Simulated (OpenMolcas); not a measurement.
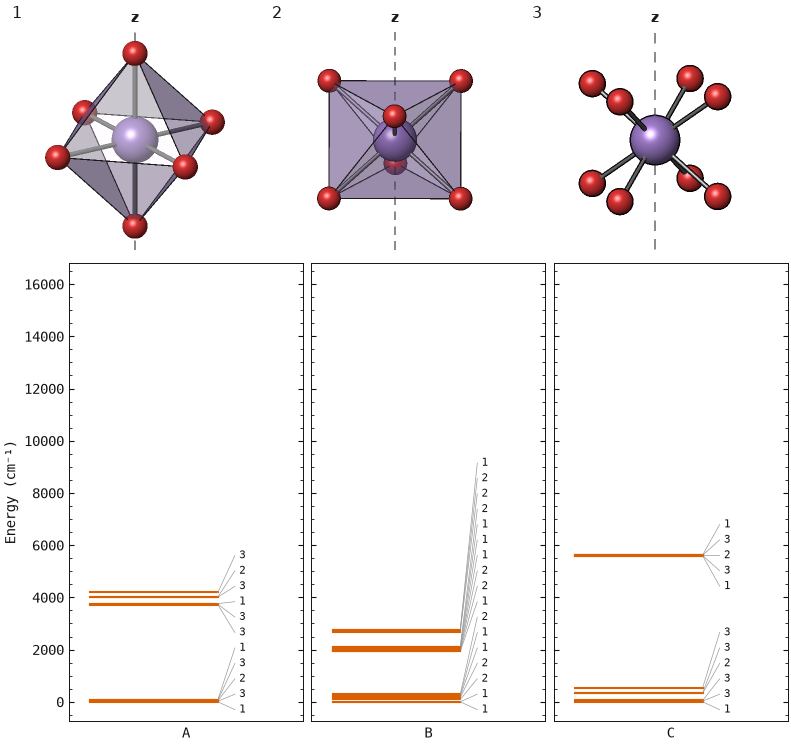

Mn³⁺ (3d⁴) among point charges in three arrangements (top) and its lowest levels in each (bottom, numbers are degeneracies). Computed with OpenMolcas: state-averaged CASSCF, active space 4 electrons in the shell 3d, basis ANO-RCC-VDZP, DKH2 scalar Hamiltonian, spin-orbit coupling by RASSI with atomic mean-field integrals.

(1) 6 point charges of −2 e at 1.97 Å, arranged as: octahedron (Oh)
(2) 6 point charges of −1.2 e at 2.06 Å, arranged as: trigonal antiprism (D3d), axial distortion 1.04
(3) 8 point charges of −1.6 e at 1.73 Å, arranged as: cube (Oh)

Match the level schemes to the arrangements.

A is (1). The ground level is A₁, non-degenerate, 100 % from states of spin multiplicity 5. The next level lies at 21 cm⁻¹ (T₁). B is (2). The ground level is A₁, non-degenerate, 100 % from states of spin multiplicity 5. The next level lies at 4.4 cm⁻¹ (A₂). C is (3). The ground level is A₁, non-degenerate, 100 % from states of spin multiplicity 5. The next level lies at 27 cm⁻¹ (T₁).

Limits of the model: point charges lack covalency, field too small at true ligand charges; small active space favours high spin, ground spin may be wrong.

Cost: 3 timed runs behind this took 23 to 24 s of wall time each, on one thread (processor not recorded). Launch command of the longest: `OMP_NUM_THREADS=1 MOLCAS_MEM=1689 MOLCAS_PROJECT=a pymolcas a.inp > a.log`.
